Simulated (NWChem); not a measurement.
# B3LYP/6-31G(d) (spherical functions) run of COF2 (carbonyl fluoride)

Aim: the vertical singlet–triplet gap of COF2 (carbonyl fluoride) at B3LYP/6-31G* (spherical functions), from 2 runs. 

The results are computed with NWChem 7.3.0.

1 further run of the same task is left out (set aside as unsound or not needed). Runs told in other sessions of the task aren't counted.

**Measured values to compare with.**

NIST CCCBDB quotes, for the gas: dipole moment 0.95 D.

The results are compared with them further down.

## 1. The structure to begin with

The species is COF2 (4 atoms), meant as a singlet with charge 0. SMILES: `O=C(F)F`. The shape is that of a PBE0-D4/def2-TZVP optimisation.

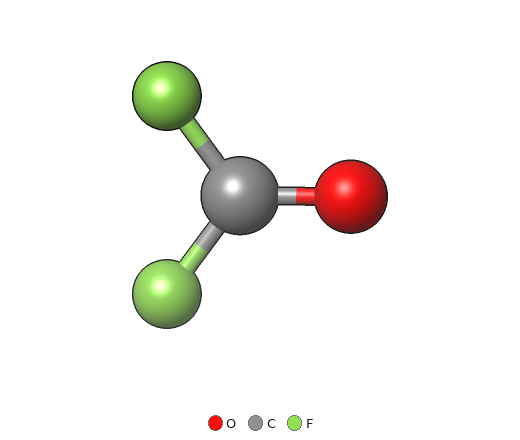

The structure, seen from a chosen angle (oxygen red, carbon grey, fluorine green).

## 2. Energy and forces at B3LYP/6-31G(d) (spherical functions)

Input file input.nw:

```
start input
title "CF2O gradient"
memory stack 880 mb heap 220 mb global 1100 mb
geometry units angstrom noautosym nocenter noautoz
 O    -1.242660   -0.157400    0.153910
 C    -0.091830   -0.011630    0.011370
 F     0.845490   -0.826670    0.424670
 F     0.488990    0.995700   -0.589960
end
basis spherical bse
 * library 6-31G*
end
dft
 xc b3lyp
 grid xfine
 convergence energy 1e-08
 iterations 100
 mulliken
end
task dft gradient
```

Launch:

```
$ nwchem input.nw > input.out
```

The log of the run:

```text
[...]
          Wavefunction type:  closed shell.
          No. of atoms     :     4
          No. of electrons :    32
[...]
          Charge           :     0
          Spin multiplicity:     1
[...]
          AO basis - number of functions:    56
[...]
              XC Information
              --------------
                         B3LYP Method XC Potential
                     Hartree-Fock (Exact) Exchange  0.200
                        Slater Exchange Functional  0.800 local
                    Becke 1988 Exchange Functional  0.720 non-local
              Lee-Yang-Parr Correlation Functional  0.810
                  VWN I RPA Correlation Functional  0.190 local
[...]
 d= 0,ls=0.0,diis     1   -312.8171763690 -4.33D+02  2.82D-02  1.69D+00     1.3
[...]
 d= 0,ls=0.0,diis    10   -313.0032151929 -4.61D-10  2.04D-07  5.13D-10    11.2
         Total DFT energy =     -313.003215192878
      One electron energy =     -671.084072998074
           Coulomb energy =      272.913436826570
    Exchange-Corr. energy =      -34.969010663944
 Nuclear repulsion energy =      120.136431642570
[...]
      Total Density - Mulliken Population Analysis
     ---------------------------------------------
    Atom       Charge   Shell Charges
 -----------   ------   -------------------------------------------------------
    1 O    8     8.33   2.00  0.92  2.88  0.90  1.59  0.03
    2 C    6     5.22   2.00  0.68  1.88  0.09  0.39  0.18
    3 F    9     9.22   2.00  0.94  3.31  1.01  1.94  0.02
    4 F    9     9.22   2.00  0.94  3.31  1.01  1.94  0.02
[...]
  wavefunction    = closed shell
                         DFT ENERGY GRADIENTS
    atom               coordinates                        gradient
                 x          y          z           x          y          z
   1 O      -2.348287  -0.297443   0.290848    0.027024   0.003423  -0.003347
   2 C      -0.173534  -0.021978   0.021486   -0.010904  -0.001379   0.001349
   3 F       1.597744  -1.562180   0.802510   -0.010086   0.009337  -0.004768
   4 F       0.924057   1.881600  -1.114863   -0.006035  -0.011381   0.006767
[...]
```

Wall time 15 s (1 thread of Intel Xeon Platinum 8259CL at 2.50GHz (Skylake/Cascade Lake), shared host); peak memory 0.12 GiB.

## 3. The triplet: the energy at UB3LYP/6-31G(d) (spherical functions)

Input file cf2o.nw:

```
start cf2o
title "CF2O B3LYP"
memory 2200 mb
charge 0

geometry units angstroms noautosym nocenter noautoz
   O       -1.242660      -0.157400       0.153910
   C       -0.091830      -0.011630       0.011370
   F        0.845490      -0.826670       0.424670
   F        0.488990       0.995700      -0.589960
end

basis spherical bse
   O library 6-31G*
   C library 6-31G*
   F library 6-31G*
end

dft
   xc b3lyp
   mult 3
   grid xfine
   convergence energy 1e-08
   iterations 100
   mulliken
end

task dft
```

Launch:

```
$ nwchem cf2o.nw > cf2o.out
```

The log of the run:

```text
[...]
          Wavefunction type:  spin polarized.
          No. of atoms     :     4
          No. of electrons :    32
[...]
          Charge           :     0
          Spin multiplicity:     3
[...]
          AO basis - number of functions:    56
[...]
              XC Information
              --------------
                         B3LYP Method XC Potential
                     Hartree-Fock (Exact) Exchange  0.200
                        Slater Exchange Functional  0.800 local
                    Becke 1988 Exchange Functional  0.720 non-local
              Lee-Yang-Parr Correlation Functional  0.810
                  VWN I RPA Correlation Functional  0.190 local
[...]
 d= 0,ls=0.0,diis     1   -312.6600857867 -4.33D+02  1.22D-02  2.52D-01     1.9
[...]
 d= 0,ls=0.0,diis    11   -312.7560933040 -1.89D-09  1.12D-07  9.18D-11    20.3
[...]
         Total DFT energy =     -312.756093304003
      One electron energy =     -671.077644117914
           Coulomb energy =      273.212121119414
    Exchange-Corr. energy =      -35.027001948072
 Nuclear repulsion energy =      120.136431642570
[...]
      Total Density - Mulliken Population Analysis
     ---------------------------------------------
    Atom       Charge   Shell Charges
 -----------   ------   -------------------------------------------------------
    1 O    8     8.12   2.00  0.95  2.83  0.92  1.39  0.03
    2 C    6     5.42   2.00  0.62  2.10  0.07  0.48  0.16
    3 F    9     9.23   2.00  0.94  3.31  1.01  1.95  0.02
    4 F    9     9.23   2.00  0.94  3.31  1.01  1.95  0.02
[...]
      <S2> =      2.0049 (Exact =     2.0000)
[...]
```

Run time: 21 s. Hardware: 1 thread of Intel Xeon Platinum 8259CL at 2.50GHz (Skylake/Cascade Lake), shared host; peak memory 0.12 GiB.

## 4. Outcome

At B3LYP/6-31G* (spherical functions):

| quantity | value |
| --- | --- |
| singlet: total energy | -313.00322 Eh |
| singlet: dipole moment | 1.18 D |
| singlet: HOMO energy | -9.57 eV |
| singlet: LUMO energy | -0.26 eV |
| singlet: HOMO–LUMO gap | 9.32 eV |
| singlet: largest force on an atom | 1.411 eV/Å |
| triplet: total energy | -312.75609 Eh |
| triplet: dipole moment | 0.34 D |
| triplet: HOMO energy (highest over α and β) | -2.82 eV |
| triplet: ⟨S²⟩ | 2.005 |
| vertical energy of the triplet above the singlet | 6.725 eV |

What this shows: At this shape the triplet lies 6.72 eV (155 kcal/mol) above the singlet. The largest force (singlet) is 1.41 eV/Å: the shape isn't a stationary point for this species at this level. Mulliken charges (singlet) run from -0.33 on O1 to +0.78 on C2; they depend strongly on the basis. At B3LYP/6-31G*: The measured dipole moment is 0.95 D (NIST CCCBDB); the computed value is 0.23 D (24 %) too high. Mulliken charges (triplet) run from -0.23 on F3 to +0.58 on C2; they depend strongly on the basis.
